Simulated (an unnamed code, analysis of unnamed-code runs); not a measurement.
# MgB2C2 (Pnnm): Mg_i (4-fold void), q = −1, part 2 of 3

How does the lattice of MgB2C2 (Pnnm) respond to Mg_i (4-fold void) at charge −1, and which states lie at the filling edge? The model is a cell of 60 host atoms with 1 Mg put in.

unnamed code; plane-wave PAW DFT, PBEsol; relaxation and single points of a defect supercell at fixed charge in a uniform background.

So far: The starting structure; Relaxing the atoms, PBEsol.

## 2. Relaxing the atoms, PBEsol (continued)

Level of this step: plane-wave PAW DFT, PBEsol; relaxation of all atoms of a defect supercell at fixed charge in a uniform background; PAW set soft_1 (unnamed code).

Relaxation path:

```
step  energy less that of the first step (eV)  largest force component (eV/Å)
   1                                   0.0000                          3.2356
   2                                  -2.1821                          1.5620
   3                                  -2.8764                          0.4147
   4                                  -3.0449                          0.1118
   5                                  -3.0525                          0.0741
   6                                  -3.0552                          0.0250
   7                                  -3.0555                          0.0030
```

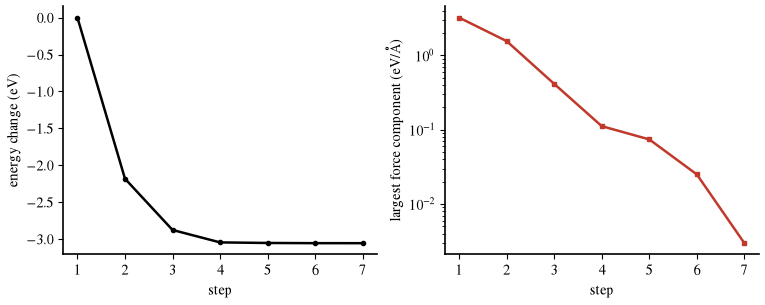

Energy and largest force along the relaxation.

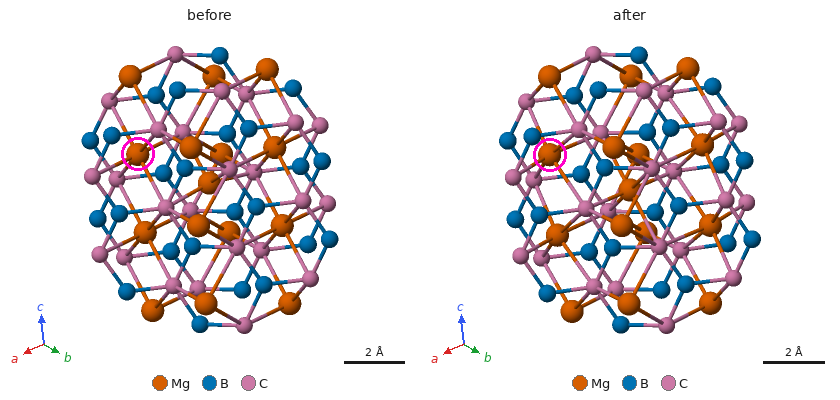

Before and after: the atoms that start within 5 Å of the centre. Mg24, which moves most, is ringed if it is among them.

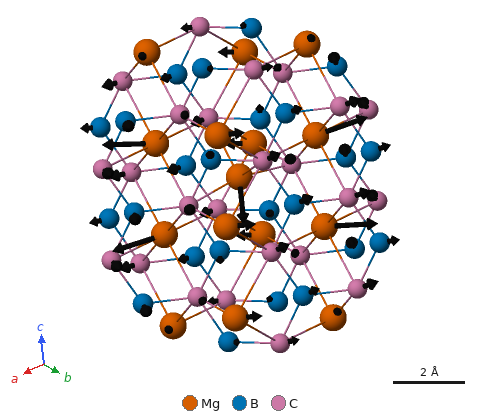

Displacements in the relaxation from the typed sites near the centre, exaggerated, the mean shift taken out; the longest in the cell stands for 0.28 Å.

The atoms that moved most (Å, from the sites as typed, ahead of the random displacement, the mean shift of all atoms taken out):

```
atom      dx      dy      dz  length
Mg24   0.251   0.109   0.044   0.277
Mg23  -0.251  -0.109   0.044   0.277
 Mg3  -0.251  -0.109  -0.036   0.276
 Mg4   0.251   0.108  -0.036   0.276
Mg61   0.000   0.000  -0.242   0.242
  B6   0.023  -0.151   0.004   0.153
  B8  -0.023   0.151   0.004   0.153
 B26   0.036  -0.141   0.014   0.146
```

The largest force component ends at 0.0030 eV/Å, within the tolerance of 0.01 eV/Å. The energy fell by 3.06 eV, counted from the randomly displaced start.

Neighbours of Mg61 at the end:

```
atom  distance (Å)
 C16         2.119
 C14         2.119
 B31         2.267
 B29         2.267
 B11         2.268
  B9         2.268
 C37         2.599
 C39         2.599
 C17         2.599
 C19         2.599
  B5         2.622
  B7         2.622
```

## 3. Levels and charges at this geometry

This run also reports how far each state near the gap is spread, and the spin density at the nuclei.

Input file qm1_M1.point/input.yaml:

```yaml
crystal:
  checkpoint: "../qm1_M1.relax_smeared.run"
  host: checkpoint
total_charge: -1
basis:
  ecutwfc: 420
  xc_grid: 2
hamiltonian:
  xc: pbesol
  pseudopotentials: { kind: paw, paw: { folder: soft_1 }, xc_functional: pbe }
kpoints:
  mp_grid: { grid: [1, 1, 1] }
magnetization:
  spin_polarized: true
  initial_magnetization: 1
  spin_locking: { lock_magnetization: hard }
scf:
  occupations: { method: fermi_dirac, width: 0.01 }
  max_iter: 60
output:
  forces: true
  eigenvalues: true
  charged_corrections:
    epsilon: [10.49, 6.47, 9.36]
    static_epsilon: [15.97, 10.3, 13.23]
    defect_position: [0.25, 0.75, 0.196341]
  eigenstates: { localisation: true }
  populations: true
  efg: {}
  band_densities: [{ bands: [v1, v1] }, { bands: [c1, c1] }]
  write_density: true
  write_potential: true
  volumetric_format: npy
  elf: true
checkpoint:
  read: "../qm1_M1.relax_smeared.run"
  write: "../qm1_M1.point.run"
  compress: false
  write_wavefunctions: false
  write_every: 100000
```

Launch:

```sh
> dft run input.yaml --threads 4 --pin off --max-ram 7536MiB --backend cpu --events-out ev --progress --plain --runs-dir out
```

Numbers of over 12 decimals in the logs are rounded to 6 here.

Log:

```text
[...]
crystal.checkpoint: the structure is that of <dir>, a `relax` run, at its step 7: its result, under pbesol at a charge of -1 e; 61 atoms read, 0 with a starting moment; crystal.structure_sha256 for this input is
[...]
Crystal: 61 atoms, lattice volume = 549.435 Å³
Basis set: ecut = 420 eV, 10723 PW (Γ), exchange–correlation on 120×120×120 points (8 copies of the dense FFT grid, shifted against one another)
Bands: 211, of which v1, the nominal top of the filled ones, is band 150 counted from 1 (149 counted from 0)
Symmetry: 1 space group operations
[...]
k-points: 1
[...]
Stability of the state it starts from, as read at its close in the collinear treatment: not read negative (Ritz values of 1 − χ₀K, real part plus size of imaginary part, from 0.88 to 1.4, by its mixing steps under no symmetry); [...]
Starting moments: Σ|m| = 1 μB on 61 of 61 sites; this step starts from the density that it was given
[...]
SCF iter   1: F=—  HF=-34439.024514 eV  |F-HF|=—  |Δ(HF+E_count)|=         —  Δρ=1.87e-7 (↑1.87e-7 ↓1.81e-7)  dr2=9.55e-10  dr2_m=1.42e-11  M=1.000 μB ∫|m|=1.174 μB  β_m=0.30  ethr=1.01e-12  ⟨swp⟩=5.0  Hψ=1008  notcnv=0
[...]
SCF iter   2: F=-34439.024514 eV  HF=-34439.024514 eV  |F-HF|=1.24e-10  |Δ(HF+E_count)|=  1.38e-10  Δρ=1.08e-7 (↑1.08e-7 ↓1.05e-7)  dr2=2.73e-10  dr2_m=9.82e-12  M=1.000 μB ∫|m|=1.174 μB  ethr=1.00e-12  ⟨swp⟩=6.0  Hψ=1520  notcnv=0
SCF 1 converged in 2 iterations: F = -34439.024514 eV  dr2 = 2.73e-10
[...]
SCF converged after 2 iterations
[...]
Magnetization: 1.0000 μB (150.0000 up, 149.0000 down)
Absolute magnetization: 1.1754 μB (∫|ρ↑−ρ↓|, with the PAW one-centre terms)
[...]
Per-site moments (μB) at R_I (Å): [(0.00357126, 0.959474), (0.00357117, 0.959473), (0.000960632, 0.931745), [... 58 left out ...]
Free energy (F): -34439.024514 eV
[...]
Internal energy: -34439.024430 eV  (E = F + TS)
E sigma→0 (E₀):  -34439.024472 eV
Entropy (-TS):   -0.000084 eV (-0.001 meV/atom)
Fermi energy:    9.545657 (↑ 9.769532, ↓ 9.545516) eV
[...]
--- Forces (eV/Å), atoms counted from 1 ---
  atom   1  Mg    -0.00078738    -0.00017579    -0.00095237
  atom   2  Mg     0.00090370     0.00066338    -0.00117661
  [... 2 atoms left out ...]
  atom   5  B      0.00037107     0.00076046    -0.00191633
  [... 3 atoms left out ...]
  atom   9  B      0.00145711    -0.00215420     0.00225449
  [... 1 atom left out ...]
  atom  11  B     -0.00119519     0.00231856     0.00225034
  [... 2 atoms left out ...]
  atom  14  C     -0.00179910    -0.00023768    -0.00191894
  [... 1 atom left out ...]
  atom  16  C      0.00074493    -0.00096631    -0.00150512
  [... 12 atoms left out ...]
  atom  29  B      0.00167950     0.00090078    -0.00090767
  [... 1 atom left out ...]
  atom  31  B     -0.00137041    -0.00072108    -0.00080350
  [... 5 atoms left out ...]
  atom  37  C     -0.00151349     0.00097543     0.00045083
  [... 1 atom left out ...]
  atom  39  C      0.00181481    -0.00003565     0.00032805
  [... 21 atoms left out ...]
  atom  61  Mg     0.00025461     0.00081557    -0.00068148
  max |Σ_I F_I| component: 2.78e-6 eV/Å
--- PAW observables at the nuclei: V_zz in 10²¹ V/m², potentials from the cell's mean, atoms counted from 1 ---
  [... 8 lines on atoms farther from the defect left out ...]
  atom   5  B  V_zz =    +2.573381   η = 0.1854   by run symmetry: allowed
            electrostatic potential = -325.184882 V   contact ρ = 482.192065 e/Å³   contact ρ_s (e/Å³): all electrons +0.018956, valence +0.060875
  [... 6 lines on atoms farther from the defect left out ...]
  atom   9  B  V_zz =    +2.103786   η = 0.4250   by run symmetry: allowed
[...]
atom  11  B  V_zz =    +2.103596   η = 0.4250   by run symmetry: allowed
[...]
atom  14  C  V_zz =    +2.836659   η = 0.0546   by run symmetry: allowed
[...]
atom  16  C  V_zz =    +2.836405   η = 0.0547   by run symmetry: allowed
[...]
atom  29  B  V_zz =    +2.096504   η = 0.4266   by run symmetry: allowed
[...]
atom  31  B  V_zz =    +2.096290   η = 0.4267   by run symmetry: allowed
[...]
atom  37  C  V_zz =    +3.058512   η = 0.3100   by run symmetry: allowed
[...]
atom  39  C  V_zz =    +3.058940   η = 0.3097   by run symmetry: allowed
[...]
atom  61  Mg V_zz =    +2.953632   η = 0.6893   by run symmetry: allowed
[...]
F Makov-Payne    = n/a  (the rows are of the electrons' constant alone; dft place-levels tells what screens the charge)
[...]
--- Band table (eV) ---
[...]
--- Löwdin populations: 61 sites ---
  site symbol       q [e]    m [muB]
     0     Mg      8.3243     0.0037
     1     Mg      8.3243     0.0037
  [... 2 atoms left out ...]
     4      B      3.2913     0.1119
  [... 3 atoms left out ...]
     8      B      3.3705     0.0330
  [... 1 atom left out ...]
    10      B      3.3705     0.0331
  [... 2 atoms left out ...]
    13      C      4.6756    -0.0039
  [... 1 atom left out ...]
    15      C      4.6756    -0.0039
  [... 12 atoms left out ...]
    28      B      3.3713     0.0315
  [... 1 atom left out ...]
    30      B      3.3714     0.0315
  [... 5 atoms left out ...]
    36      C      4.6149    -0.0066
  [... 1 atom left out ...]
    38      C      4.6149    -0.0066
  [... 21 atoms left out ...]
    60     Mg      8.3381     0.0170
  spilling = 0.005494 (of n_electrons = 299.000000)
--- Band densities, each state counted as filled ---
  window                                       electrons  max residual (eV)  cut levels
  bands: [v1, v1]                    1.000000 + 1.000000             1.9e-6           0
  bands: [c1, c1]                    1.000000 + 1.000000             3.2e-6           0
```

Wall time 10 s (4 threads of Arm Neoverse V1, shared host); peak memory 0.9 GiB.

States next to the filling edge at the first k-point, on the run's own zero (eigenstates.tsv). The participation number counts the atoms that a state is spread over, of 61; bands count from 0.

```
spin  band  energy (eV)  occupation  participation  largest share on  share
down   143        7.262        1.00           33.4               C54   0.05
down   144        7.416        1.00           46.9               C58   0.04
down   145        7.896        1.00           46.2               C35   0.03
down   146        7.968        1.00           46.0               C60   0.03
down   147        8.505        1.00           44.4               C58   0.03
down   148        9.469        1.00           34.8               B45   0.04
down   149        9.622        0.00           32.4                B6   0.07
down   150       10.167        0.00           42.5               B50   0.05
down   151       10.579        0.00           43.9              Mg61   0.06
down   152       10.858        0.00           30.1                B9   0.06
down   153       11.004        0.00           31.8                B5   0.07
  up   144        7.408        1.00           46.4               C58   0.04
  up   145        7.885        1.00           46.2               C35   0.03
  up   146        7.957        1.00           46.0               C60   0.03
  up   147        8.498        1.00           44.4               C58   0.03
  up   148        9.416        1.00           34.9               B45   0.04
  up   149        9.432        1.00           32.2                B6   0.07
  up   150       10.105        0.00           41.6               B50   0.05
  up   151       10.541        0.00           44.0              Mg61   0.06
  up   152       10.813        0.00           30.0                B9   0.06
  up   153       10.873        0.00           31.4                B5   0.07
  up   154       11.016        0.00           33.6               B10   0.06
```

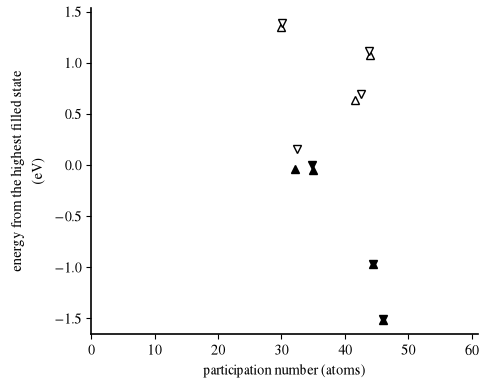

States next to the filling edge at the first k-point: energy against spread. Filled marks are occupied, open marks empty; triangles up and down are the spins.

Under PBEsol at the zone centre alone, the highest filled state is spin down, spread over 35 of 61 atoms, and the lowest empty one, 0.15 eV above it, is spin down, spread over 32 of 61 atoms.

Löwdin populations of the atoms near the centre, and their excess over far atoms of the same element, which can also hold differences between inequivalent host sites (the log counts sites from 0):

```
atom  distance from the centre (Å)  electrons  excess
Mg61                          0.24      8.338   0.010
 B29                          2.12      3.371   0.161
 B31                          2.12      3.371   0.161
 C14                          2.13      4.676   0.038
 C16                          2.14      4.676   0.038
  B9                          2.43      3.370   0.160
 B11                          2.43      3.370   0.160
 C37                          2.48      4.615  -0.023
```

The atoms' spheres hold 0.26 of the 1 μB, none over 0.03 μB.

Contact couplings A = (2/3) μ0 ge μB gN μN ρs / (2S h), for each element's most abundant magnetic isotope:

```
atom  isotope  distance from the centre (Å)  contact spin density (e/Å³)  A (MHz)
Mg61     25Mg                          0.24                        0.476    -19.3
  B6      11B                          3.52                       0.0285      6.0
  B8      11B                          3.52                       0.0285      6.0
 C14      13C                          2.13                      -0.0293     -4.9
 C16      13C                          2.14                      -0.0293     -4.9
 C38      13C                          4.32                      -0.0249     -4.2
 C40      13C                          4.31                      -0.0249     -4.2
 C18      13C                          4.47                      -0.0248     -4.1
 C20      13C                          4.46                      -0.0248     -4.1
 C17      13C                          2.73                      -0.0246     -4.1
```

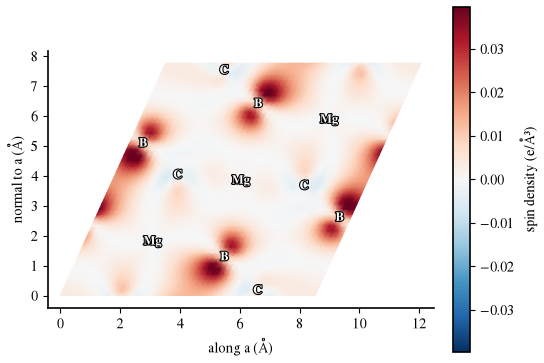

Spin density in the ab plane at fractional z = 0.196, through the centre, with atoms of Mg and B and C within 0.45 Å of it.

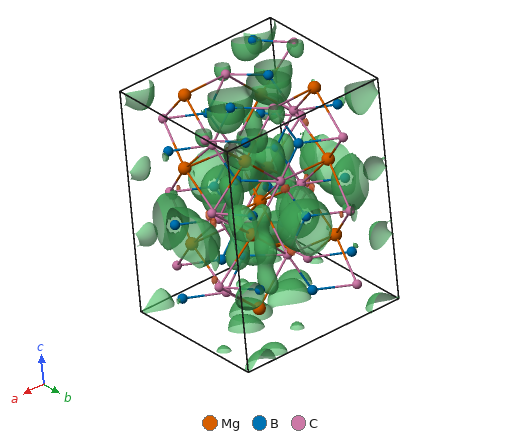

Surfaces of spin density = ±0.006 e/Å³, which hold about 50 % of the integral of its size. The two colours are the two signs.

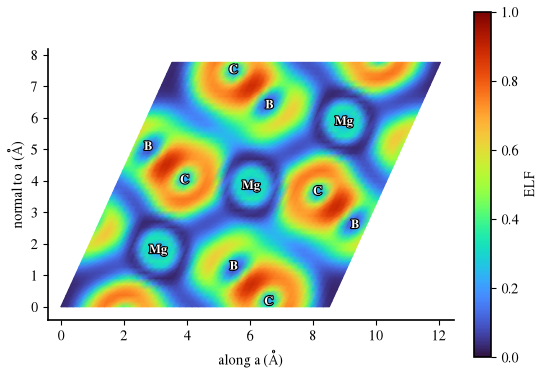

ELF in the ab plane at fractional z = 0.196, through the centre, with atoms of Mg and B and C within 0.45 Å of it. It is the smooth field of the valence electrons, not physical close to the nuclei.

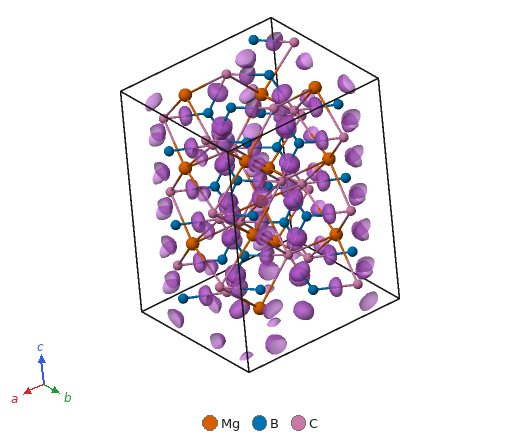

Surface of ELF = 0.85.

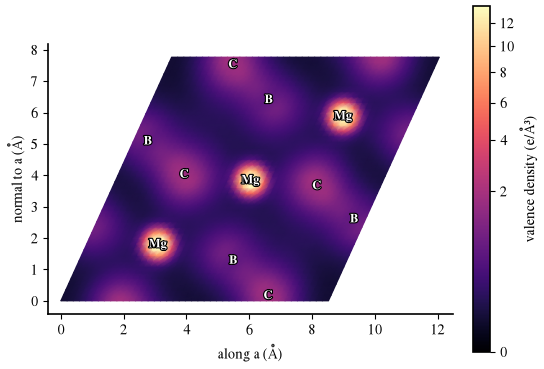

Valence density in the ab plane at fractional z = 0.196, through the centre, with atoms of Mg and B and C within 0.45 Å of it. It is the smooth field of the valence electrons, not physical close to the nuclei. The colour scale is stretched toward low values.

[end of part 2 of 3]

[Logs are printed without paths, hosts, clocks, repeated set-up lines and the standing remarks that a program may print on its own settings, such as how far it seeks lower states.]

[Hosts, paths, dates, database ids (printed as entryN), source tags and the programs' standing remarks are cut or masked in the printed files.]

[A defect's name tells the site on which it was built; relaxed atoms can leave that site.]

[For some hosts the program warned that the k-mesh of the response run may be too coarse for force constants and the static dielectric constant; such warnings are not shown here.]
